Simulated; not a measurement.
# Al₂O₃: Seebeck coefficient of electrons by PBEsol and r²SCAN

Al₂O₃ in the orthorhombic space group Cmcm; a = 2.663 Å, b = 8.873 Å and c = 6.930 Å. The same cell, computed in the unnamed code with PBEsol and r²SCAN; rigid bands, constant relaxation time.

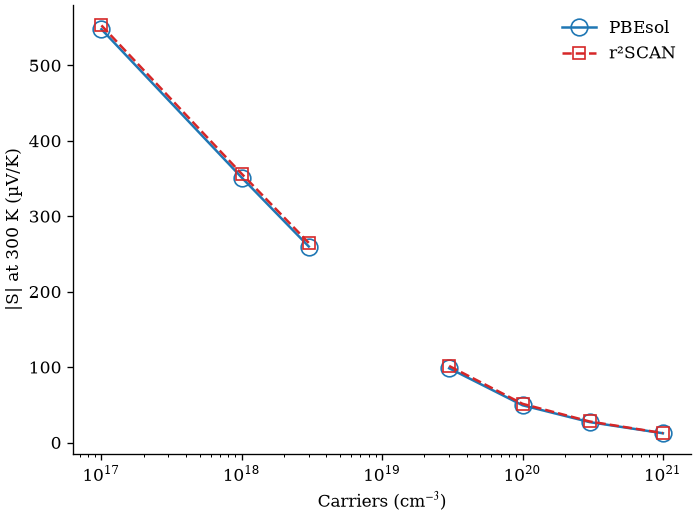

| functional | gap (eV) | |S| at 10²⁰ cm⁻³ (µV/K) |
| --- | --- | --- |
| PBEsol | 4.48 | 49 |
| r²SCAN | 5.46 | 51 |

The gap ranges from 4.48 to 5.46 eV, but |S| of electrons at 10²⁰ cm⁻³ differs by only 2 µV/K: with one kind of carrier S depends on the shape of its own band edge, not on the gap. Points that the mesh of k-points doesn't resolve are missing. A crystal with so wide a gap can hardly be doped like this; the curves show what its bands alone would give. This is not the usual form of Al₂O₃, which has the space group R3̄c.

Measured cost of this study's runs, whether or not they are used above (unnamed code, Al2O3, 10 atoms, k-mesh 8×8×4, cutoff 600 eV), all on 4 threads of Arm Neoverse V1, shared host:

| run | level | dense mesh | runs | wall time |
| --- | --- | --- | --- | --- |
| SCF | PBEsol | – | 1 | 5.2 s |
| cell relaxation | PBEsol | – | 2 | 8.9 to 34 s each |
| SCF, dense-mesh levels and bands, from a saved state | PBEsol | 12×12×6 | 1 | 14 s |
| SCF and states at listed k-points, from a saved state | PBEsol | – | 1 | 9.1 s |
| SCF | r2SCAN | – | 1 | 8.9 s |
| SCF, dense-mesh levels and bands, from a saved state | r2SCAN | 12×12×6 | 1 | 19 s |
| SCF and states at listed k-points, from a saved state | r2SCAN | – | 1 | 13 s |

Each time is that of one step. Some steps read the files of earlier runs, which need not all be listed here.
